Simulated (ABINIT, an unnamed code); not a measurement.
# LiBr (Fm-3m): Bethe-Salpeter spectra with ABINIT, part 2 of 3

Aim: follow the lowest exciton of LiBr (Fm-3m) as the mesh is refined.

ABINIT 10.8.3.22 (patched build) and the unnamed code; PBE and many-body steps on it, plane waves. Known limits of the many-body steps: not at the basis limit; no spin-orbit coupling; coarse k mesh; bindings not settled in the k mesh.

So far. Step 5 (Excitons): The lowest state lies at 5.951 eV, 0.945 eV under the direct gap. Step 6 (Triplet (no exchange term)): The lowest triplet lies at 5.920 eV; without spin-orbit coupling triplets are dark, so no spectrum is read.

**7. Beyond Tamm-Dancoff**

Level of this step: Bethe-Salpeter equation on PBE with a scissors shift, plane waves, norm-conserving pseudopotentials (ABINIT).

run.abi reads:

```
acell 3*1.0 Angstrom
rprim 
  0.000000000000 2.750650000000 2.750650000000
  2.750650000000 0.000000000000 2.750650000000
  2.750650000000 2.750650000000 0.000000000000
ntypat 2
znucl 3 35
natom 2
typat 1 2
xred 
  0.000000000000 0.000000000000 0.000000000000
  0.500000000000 0.500000000000 0.500000000000
pp_dirpath "pseudos"
pseudos "Li.upf, Br.upf"
ecut 33
ngkpt 4 4 4
nshiftk 1
shiftk 0 0 0
kptopt 1
chksymbreak 0
istwfk *1
occopt 1
irdwfk 1
optdriver 99
bs_calctype 1
mbpt_sciss 1.958 eV
bs_loband 3
nband 7
bs_exchange_term 1
bs_coulomb_term 11
bs_coupling 1
bs_algorithm 1
bs_freq_mesh 0 11 0.1 eV
zcut 0.15 eV
ecuteps 4
ecutwfn 16.5
inclvkb 2
irdscr 1
indata_prefix "in"
outdata_prefix "out"
tmpdata_prefix "tmp"
```

Run with:

```sh
abinit run.abi > log
```

Numbers of over 12 decimals in the logs are rounded to 6 here.

The log of the run:

```text
.Version 10.8.3.22 of ABINIT. v10.8.2 released Aug 2026.

 Symmetries : space group Fm -3 m (#225); Bravais cF (face-center cubic)
[... echo of the input left out ...]
== DATASET  1 ==================================================================
-   mpi_nproc: 1, omp_nthreads: -1 (-1 if OMP is not activated)

--- !DatasetInfo
iteration_state: {dtset: 1, }
dimensions: {natom: 2, nkpt: 8, mband: 7, nsppol: 1, nspinor: 1, nspden: 1, mpw: 934, }
cutoff_energies: {ecut:  16.5, pawecutdg:  -1.0, }
electrons: {nelect:   1.00000000E+01, charge:   0.00000000E+00, occopt:   1.00000000E+00, tsmear:   1.00000000E-02, }

 Exciton: Calculation of dielectric properties by solving the Bethe-Salpeter equation
 in frequency domain and reciprocal space on a transitions basis set.
 Based on a program developed by L. Reining, V. Olevano, F. Sottile,
 S. Albrecht, and G. Onida. Incorporated in ABINIT by M. Giantomassi.

.Using double precision arithmetic ; gwpc =  8

[... cell and pseudopotentials left out ...]
--------------------------------------------------------------------------------

 ==== K-mesh for the wavefunctions ====
 Number of points in the irreducible wedge :     8
[... list of points left out ...]
 Together with 48 symmetry operations and time-reversal symmetry
 yields    64 points in the full Brillouin Zone.

 ==== Q-mesh for the screening function ====
 Number of points in the irreducible wedge :     8
[... list of points left out ...]
 Together with 48 symmetry operations and time-reversal symmetry
 yields    64 points in the full Brillouin Zone.

 vcoul_init : cutoff-mode = AUXILIARY_FUNCTION
 q-points for optical limit:   1
     1)      0.000010    0.000020    0.000030
 setmesh: FFT mesh size selected  =    20x   20x   20
[...]
q = (  0.000000  0.955265  0.000000) [r.l.u.]
 q = (  0.000000  0.000000  0.955265) [r.l.u.]
 q = (  0.000000  0.827283  0.827283) [r.l.u.]
 q = (  0.827283  0.000000  0.827283) [r.l.u.]
 q = (  0.827283  0.827283  0.000000) [r.l.u.]
 Number of electrons calculated from density =    9.9947; Expected =   10.0000
 average of density, n =  0.035582
 r_s =    1.8861
 omega_plasma =   18.1959 [eV]

. Writing resonant excitonic Hamiltonian on file out_BSR; file size=   0.00 [Gb].
. Writing coupling excitonic Hamiltonian on file out_BSC; file size=   0.00 [Gb].
. Direct diagonalization of the full excitonic Hamiltonian, Matrix size= 768
. Using LAPACK sequential version to solve FHv = ev with H positive definite.
 First excitonic eigenvalue:    5.96 [eV].
 Last  excitonic eigenvalue:   12.18 [eV].

 GW  direct gap       6.90  0.00 [eV]
 EXC direct gap       5.96  0.00 [eV]
 EXC binding energy   0.93  0.00 [eV]

 Excitonic eigenvalues up to the GW energy gap [eV]
385 (  5.96  0.00)
386 (  5.97  0.00)
387 (  5.97  0.00)
388 (  6.77  0.00)
389 (  6.80  0.00)
390 (  6.81  0.00)

 Macroscopic dielectric function:
 omega [eV] <KS_RPA_nlf>  <GW_RPA_nlf>  <BSE>
   0.0000   3.1378   0.0000   2.6860   0.0000   2.9123   0.0000
   0.1000   3.1383   0.0013   2.6862   0.0006   2.9126   0.0010
   0.2000   3.1395   0.0025   2.6868   0.0012   2.9136   0.0020
[...]
0.8000   3.1652   0.0104   2.6988   0.0048   2.9339   0.0082
   0.9000   3.1725   0.0118   2.7022   0.0055   2.9397   0.0093

 Writing KS-RPA macroscopic dielectric function without local fields to file: out_RPA_NLF_MDF
 Writing GW-RPA macroscopic dielectric function without local fields to file: out_GW_NLF_MDF
 Writing EXC Macroscopic dielectric function to file: out_EXC_MDF

== END DATASET(S) ==============================================================
================================================================================

 -outvars: echo values of variables after computation  --------
           etotal      0.0000000000E+00
            nband           7
             nkpt           8
          spgroup         225
 [... the other variables as echoed above ...]

 Calculation completed.
```

This step gave:

```yaml
direct_gap_of_the_transition_levels: 6.896 eV
transitions_in_the_window: 384
lowest_state: 5.96 eV
binding_of_the_lowest_state_below_the_direct_gap: 0.9360 eV
coulomb_term_of_one_mesh_cell: 0.8886 eV
```

The binding is 1.1 times the screened Coulomb term of one mesh cell (0.89 eV), so it is not shown settled.

The lowest state lies at 5.960 eV, 0.936 eV under the direct gap.

**8. RPA with local fields (no direct term)**

run.abi, as its differences from that of step 7:

```diff
@@ -27,8 +27,8 @@
 bs_loband 3
-nband 7
+nband 9
 bs_exchange_term 1
-bs_coulomb_term 11
-bs_coupling 1
-bs_algorithm 1
-bs_freq_mesh 0 11 0.1 eV
+bs_coulomb_term 0
+bs_coupling 0
+bs_algorithm 2
+bs_freq_mesh 0 13 0.1 eV
 zcut 0.15 eV
@@ -38,2 +38,4 @@
 irdscr 1
+bs_haydock_niter 300
+bs_haydock_tol -0.02 0
 indata_prefix "in"
```

Run with:

```sh
abinit run.abi > log
```

The log of the run:

```text
.Version 10.8.3.22 of ABINIT. v10.8.2 released Aug 2026.

 Symmetries : space group Fm -3 m (#225); Bravais cF (face-center cubic)
[... echo of the input left out ...]
== DATASET  1 ==================================================================
-   mpi_nproc: 1, omp_nthreads: -1 (-1 if OMP is not activated)

--- !DatasetInfo
iteration_state: {dtset: 1, }
dimensions: {natom: 2, nkpt: 8, mband: 9, nsppol: 1, nspinor: 1, nspden: 1, mpw: 934, }
cutoff_energies: {ecut:  16.5, pawecutdg:  -1.0, }
[...]
0.1000   3.6413   0.0014   3.1090   0.0007   2.9468   0.0006
   0.2000   3.6427   0.0028   3.1096   0.0014   2.9473   0.0011
[...]
0.8000   3.6712   0.0116   3.1234   0.0055   2.9588   0.0046
   0.9000   3.6795   0.0131   3.1273   0.0062   2.9621   0.0052

== END DATASET(S) ==============================================================
================================================================================

 -outvars: echo values of variables after computation  --------
           etotal      0.0000000000E+00
            nband           9
             nkpt           8
          spgroup         225
 [... the other variables as echoed above ...]

 Calculation completed.
```

This step gave:

```
direct gap of the transition levels : 6.896 eV
transitions in the window           : 768
```

**9. Dielectric constant by perturbation theory**

This step: unnamed code; DFT, PBE, linear response to an electric field, plane waves, PAW.

The response to a uniform field gives ε∞, a yardstick for the screening that GW builds on its mesh.

input.yaml reads:

```yaml
crystal:
  lattice:
    - [0.0, 2.75065, 2.75065]
    - [2.75065, 0.0, 2.75065]
    - [2.75065, 2.75065, 0.0]
  atoms:
    - { symbol: Li, position: [0.0, 0.0, 0.0] }
    - { symbol: Br, position: [0.5, 0.5, 0.5] }
kpoints:
  mp_grid: { grid: [6, 6, 6] }
hamiltonian:
  xc: pbe
scf:
  occupations: { method: fixed }
dielectric: {}
```

Run with:

```sh
dft run input.yaml --threads 1 --pin off --max-ram 1382MiB --backend cpu --events-out ev --progress --plain --runs-dir out
```

The log of the run:

```text
Engine: dft, aarch64-unknown-linux-gnu
Pseudopotentials: kind: paw
Pseudopotential: Li, paw, valence charge 3, recommended cutoff 420 eV (normal), Li.paw
Pseudopotential: Br, paw, valence charge 7, recommended cutoff 420 eV (normal), Br.paw
Functional definition: PBE
  parameter kappa = 0.804
  parameter beta = 0.066725
  exchange = pbe_x(kappa = kappa, mu = beta*pi^2/3)
  correlation = pbe_c(beta = beta)
[...]
site 0:
         1.23943   -0.00000    0.00000
         0.00000    1.23943    0.00000
        -0.00000    0.00000    1.23943
    site 1:
        -1.23943    0.00000   -0.00000
        -0.00000   -1.23943   -0.00000
         0.00000   -0.00000   -1.23943
  Z* charge neutrality: 4.498e-4 e pre-enforcement
  solved inside a basis spanned on kpoints, on 6×6×6 k-points, its susceptibility summed on 10×10×10: ε∞ is read to err by 7.8e-3, Z* by 7.7e-3 e (field_mesh: kpoints solves on kpoints); Z* is corrected for what the basis lacks
[key lines of the parts left out:]
SCF converged after 6 iterations
Free energy (F): -2990.959037 eV
Fermi energy:    2.040127 eV
```

It took 8.8 s on 1 thread; peak memory 0.32 GiB.

The field response gives a mean ε∞ of 3.42, which the model screening below takes as its input.

**10. Model screening**

This step: ABINIT 10.8.3.22 (patched build); Bethe-Salpeter equation on PBE with a scissors shift, plane waves, norm-conserving pseudopotentials.

run.abi, as its differences from that of step 8:

```diff
@@ -29,3 +29,3 @@
 bs_exchange_term 1
-bs_coulomb_term 0
+bs_coulomb_term 21
 bs_coupling 0
@@ -37,3 +37,4 @@
 inclvkb 2
-irdscr 1
+mdf_epsinf 3.42
+irdden 1
 bs_haydock_niter 300
```

Run with:

```sh
abinit run.abi > log
```

The log of the run:

```text
.Version 10.8.3.22 of ABINIT. v10.8.2 released Aug 2026.

 Symmetries : space group Fm -3 m (#225); Bravais cF (face-center cubic)
[... echo of the input left out ...]
== DATASET  1 ==================================================================
-   mpi_nproc: 1, omp_nthreads: -1 (-1 if OMP is not activated)

--- !DatasetInfo
iteration_state: {dtset: 1, }
dimensions: {natom: 2, nkpt: 8, mband: 9, nsppol: 1, nspinor: 1, nspden: 1, mpw: 934, }
cutoff_energies: {ecut:  16.5, pawecutdg:  -1.0, }
[...]
0.1000   3.6413   0.0014   3.1090   0.0007   3.3852   0.0011
   0.2000   3.6427   0.0028   3.1096   0.0014   3.3862   0.0021
[...]
0.8000   3.6712   0.0116   3.1234   0.0055   3.4078   0.0087
   0.9000   3.6795   0.0131   3.1273   0.0062   3.4140   0.0099

== END DATASET(S) ==============================================================
================================================================================

 -outvars: echo values of variables after computation  --------
           etotal      0.0000000000E+00
            nband           9
             nkpt           8
          spgroup         225
 [... the other variables as echoed above ...]

 Calculation completed.
```

This step gave:

```
direct gap of the transition levels : 6.896 eV
transitions in the window           : 768
Coulomb term of one mesh cell       : 0.8618 eV
```

**11. Empty states on the mesh, 6×6×6 mesh, 19 bands**

This step: DFT, PBE, plane waves, norm-conserving pseudopotentials.

run.abi reads:

```
acell 3*1.0 Angstrom
rprim 
  0.000000000000 2.750650000000 2.750650000000
  2.750650000000 0.000000000000 2.750650000000
  2.750650000000 2.750650000000 0.000000000000
ntypat 2
znucl 3 35
natom 2
typat 1 2
xred 
  0.000000000000 0.000000000000 0.000000000000
  0.500000000000 0.500000000000 0.500000000000
pp_dirpath "pseudos"
pseudos "Li.upf, Br.upf"
ecut 33
ngkpt 6 6 6
nshiftk 1
shiftk 0.11 0.21 0.31
kptopt 3
chksymbreak 0
iscf -2
irdden 1
istwfk *1
nband 19
nbdbuf 4
tolwfr 1e-09
nstep 60
prtvol 0
indata_prefix "in"
outdata_prefix "out"
tmpdata_prefix "tmp"
```

Run with:

```sh
abinit run.abi > log
```

The log of the run:

```text
.Version 10.8.3.22 of ABINIT. v10.8.2 released Aug 2026.

 Symmetries : space group Fm -3 m (#225); Bravais cF (face-center cubic)
[... echo of the input left out ...]
== DATASET  1 ==================================================================
-   mpi_nproc: 1, omp_nthreads: -1 (-1 if OMP is not activated)

--- !DatasetInfo
iteration_state: {dtset: 1, }
dimensions: {natom: 2, nkpt: 216, mband: 19, nsppol: 1, nspinor: 1, nspden: 1, mpw: 2596, }
cutoff_energies: {ecut:  33.0, pawecutdg:  -1.0, }
[...]
-1.60725   -0.47052    0.02018    0.02211    0.02267    0.20733    0.40407    0.40918
   0.41006    0.45345    0.47139    0.47628    0.51511    0.53143    0.54243    0.84033
   1.07280    1.07645    1.10069
 prteigrs : prtvol=0 or 1, do not print more k-points.

== END DATASET(S) ==============================================================
================================================================================

 -outvars: echo values of variables after computation  --------
            nband          19
             nkpt         216
          spgroup         225
 [... the other variables as echoed above ...]

 Calculation completed.
```

Numbers from this step:

```yaml
gap: 5.025 eV
k_of_the_valence_top: 0.0183, 0.035, 0.0517
k_of_the_conduction_bottom: 0.0183, 0.035, 0.0517
least_direct_gap: 5.025 eV
k_points_computed: 216
lowest_point_of_the_top_converged_band_above_the_valence_top: 14.14 eV
```

On this mesh the gap is 5.025 eV.

**12. Denser, shifted k mesh (6×6×6)**

This step: Bethe-Salpeter equation on PBE with a scissors shift, plane waves, norm-conserving pseudopotentials.

run.abi, as its differences from that of step 11:

```diff
@@ -20,10 +20,23 @@
 chksymbreak 0
-iscf -2
+istwfk *1
+occopt 1
+irdwfk 1
+optdriver 99
+bs_calctype 1
+mbpt_sciss 1.958 eV
+bs_loband 3
+nband 9
+bs_exchange_term 1
+bs_coulomb_term 21
+bs_coupling 0
+bs_algorithm 2
+bs_freq_mesh 0 13 0.1 eV
+zcut 0.15 eV
+ecuteps 3
+ecutwfn 16.5
+inclvkb 2
+mdf_epsinf 3.42
 irdden 1
-istwfk *1
-nband 19
-nbdbuf 4
-tolwfr 1e-09
-nstep 60
-prtvol 0
+bs_haydock_niter 300
+bs_haydock_tol -0.02 0
 indata_prefix "in"
```

Run with:

```sh
abinit run.abi > log
```

The log of the run:

```text
.Version 10.8.3.22 of ABINIT. v10.8.2 released Aug 2026.

 Symmetries : space group Fm -3 m (#225); Bravais cF (face-center cubic)
[... echo of the input left out ...]
== DATASET  1 ==================================================================
-   mpi_nproc: 1, omp_nthreads: -1 (-1 if OMP is not activated)

--- !DatasetInfo
iteration_state: {dtset: 1, }
dimensions: {natom: 2, nkpt: 216, mband: 9, nsppol: 1, nspinor: 1, nspden: 1, mpw: 917, }
cutoff_energies: {ecut:  16.5, pawecutdg:  -1.0, }
[...]
0.1000   3.4559   0.0012   2.9755   0.0006   3.3058   0.0010
   0.2000   3.4571   0.0024   2.9761   0.0012   3.3068   0.0020
[...]
0.8000   3.4814   0.0098   2.9882   0.0049   3.3271   0.0082
   0.9000   3.4883   0.0111   2.9916   0.0055   3.3330   0.0093

== END DATASET(S) ==============================================================
================================================================================

 -outvars: echo values of variables after computation  --------
           etotal      0.0000000000E+00
            nband           9
             nkpt         216
          spgroup         225
 [... the other variables as echoed above ...]

 Calculation completed.
```

This step gave:

```
direct gap of the transition levels : 6.983 eV
transitions in the window           : 2592
Coulomb term of one mesh cell       : 0.5746 eV
```

**13. Empty states on the mesh, 8×8×8 mesh, 19 bands**

This step: DFT, PBE, plane waves, norm-conserving pseudopotentials.

run.abi reads:

```
acell 3*1.0 Angstrom
rprim 
  0.000000000000 2.750650000000 2.750650000000
  2.750650000000 0.000000000000 2.750650000000
  2.750650000000 2.750650000000 0.000000000000
ntypat 2
znucl 3 35
natom 2
typat 1 2
xred 
  0.000000000000 0.000000000000 0.000000000000
  0.500000000000 0.500000000000 0.500000000000
pp_dirpath "pseudos"
pseudos "Li.upf, Br.upf"
ecut 33
ngkpt 8 8 8
nshiftk 1
shiftk 0.11 0.21 0.31
kptopt 3
chksymbreak 0
iscf -2
irdden 1
istwfk *1
nband 19
nbdbuf 4
tolwfr 1e-09
nstep 60
prtvol 0
indata_prefix "in"
outdata_prefix "out"
tmpdata_prefix "tmp"
```

Run with:

```sh
abinit run.abi > log
```

The log of the run:

```text
.Version 10.8.3.22 of ABINIT. v10.8.2 released Aug 2026.

 Symmetries : space group Fm -3 m (#225); Bravais cF (face-center cubic)
[... echo of the input left out ...]
== DATASET  1 ==================================================================
-   mpi_nproc: 1, omp_nthreads: -1 (-1 if OMP is not activated)

--- !DatasetInfo
iteration_state: {dtset: 1, }
dimensions: {natom: 2, nkpt: 512, mband: 19, nsppol: 1, nspinor: 1, nspden: 1, mpw: 2618, }
cutoff_energies: {ecut:  33.0, pawecutdg:  -1.0, }
[...]
-1.60726   -0.47066    0.02132    0.02242    0.02274    0.20602    0.40629    0.40929
   0.40976    0.46021    0.47195    0.47491    0.51260    0.52343    0.53943    0.84064
   1.08336    1.08527    1.10162
 prteigrs : prtvol=0 or 1, do not print more k-points.

== END DATASET(S) ==============================================================
================================================================================

 -outvars: echo values of variables after computation  --------
            nband          19
             nkpt         512
          spgroup         225
 [... the other variables as echoed above ...]

 Calculation completed.
```

This step gave:

- gap: 4.986 eV
- k of the valence top: -0.1112, -0.0987, -0.2112
- k of the conduction bottom: 0.0138, 0.0263, 0.0388
- least direct gap: 4.987 eV
- k points computed: 512
- lowest point of the top converged band, above the valence top: 14.06 eV

On this mesh the gap is 4.986 eV.

**14. Denser, shifted k mesh (8×8×8)**

This step: Bethe-Salpeter equation on PBE with a scissors shift, plane waves, norm-conserving pseudopotentials.

run.abi, as its differences from that of step 13:

```diff
@@ -20,10 +20,23 @@
 chksymbreak 0
-iscf -2
+istwfk *1
+occopt 1
+irdwfk 1
+optdriver 99
+bs_calctype 1
+mbpt_sciss 1.958 eV
+bs_loband 3
+nband 9
+bs_exchange_term 1
+bs_coulomb_term 21
+bs_coupling 0
+bs_algorithm 2
+bs_freq_mesh 0 13 0.1 eV
+zcut 0.15 eV
+ecuteps 3
+ecutwfn 16.5
+inclvkb 2
+mdf_epsinf 3.42
 irdden 1
-istwfk *1
-nband 19
-nbdbuf 4
-tolwfr 1e-09
-nstep 60
-prtvol 0
+bs_haydock_niter 300
+bs_haydock_tol -0.02 0
 indata_prefix "in"
```

Run with:

```sh
abinit run.abi > log
```

The log of the run:

```text
.Version 10.8.3.22 of ABINIT. v10.8.2 released Aug 2026.

 Symmetries : space group Fm -3 m (#225); Bravais cF (face-center cubic)
[... echo of the input left out ...]
== DATASET  1 ==================================================================
-   mpi_nproc: 1, omp_nthreads: -1 (-1 if OMP is not activated)

--- !DatasetInfo
iteration_state: {dtset: 1, }
dimensions: {natom: 2, nkpt: 512, mband: 9, nsppol: 1, nspinor: 1, nspden: 1, mpw: 922, }
cutoff_energies: {ecut:  16.5, pawecutdg:  -1.0, }
[...]
0.1000   3.4477   0.0012   2.9697   0.0006   3.2979   0.0010
   0.2000   3.4489   0.0024   2.9703   0.0012   3.2989   0.0020
[...]
0.8000   3.4729   0.0097   2.9823   0.0048   3.3190   0.0081
   0.9000   3.4797   0.0110   2.9857   0.0055   3.3248   0.0092

== END DATASET(S) ==============================================================
================================================================================

 -outvars: echo values of variables after computation  --------
           etotal      0.0000000000E+00
            nband           9
             nkpt         512
          spgroup         225
 [... the other variables as echoed above ...]

 Calculation completed.
```

This step gave:

```yaml
direct_gap_of_the_transition_levels: 6.945 eV
transitions_in_the_window: 6144
coulomb_term_of_one_mesh_cell: 0.4309 eV
```

The ε₂ has structure finer than the step of the table below, so its rows give means over 1 eV, whole bins alone (the curve runs from 0 to 13 eV). Peaks (eV: height): BSE 7.3: 8.96, 8.6: 6.59, 9.8: 7.71; no electron-hole interaction 8.7: 5.35, 9.5: 7.94, 10.5: 7.20; Kohn-Sham, no shift 6.7: 5.37, 7.5: 7.97, 8.6: 7.15.

Mean over the three Cartesian directions of q; broadening 0.15 eV; transition window only. Limits: finite bands, cutoff and mesh; no spin-orbit coupling; exciton not shown settled in the k mesh. Table of ε₂ by photon energy; means over each step:

```
photon energy (eV)     BSE  no electron-hole interaction  Kohn-Sham, no shift
                 1  0.0104                       0.00612               0.0124
                 2  0.0231                        0.0131               0.0281
                 3  0.0423                        0.0222               0.0532
                 4  0.0786                        0.0359                0.110
                 5   0.179                        0.0601                0.509
                 6    1.38                         0.119                 2.82
                 7    6.93                         0.556                 5.42
                 8    4.18                          2.97                 6.14
                 9    3.98                          5.56                 6.99
                10    5.63                          6.12                 4.75
                11    3.86                          6.95                 2.83
                12    3.02                          4.67                 1.19
```

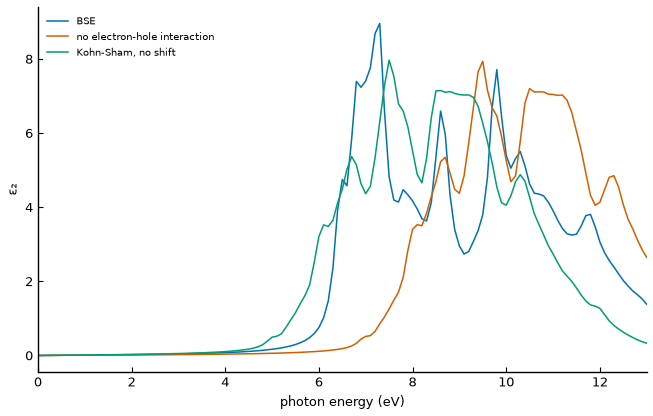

ε₂, plotted against photon energy.

[end of part 2 of 3]

[Paths, hosts, dates, memory and timing lines, banners, echoed tables and standing remarks are left out of the program output.]

[Logs are printed without paths, hosts, clocks, repeated set-up lines and the standing remarks that a program may print on its own settings, such as how far it seeks lower states.]

[Runs of the session that timed out or met a known fault of the program may be left out.]

[Hosts, paths, dates, database ids (printed as entryN), source tags and the programs' standing remarks are cut or masked in the printed files.]

[G0W0 gaps are taken among the corrected bands and points alone; a level outside them can change the order at an edge.]

[Where the unnamed code stands beside ABINIT at settings called matched, ABINIT's density can come from a denser mesh and the files from another edition; pairs whose starting gaps differed by over 0.03 eV were left out, so agreement reads better than it is.]
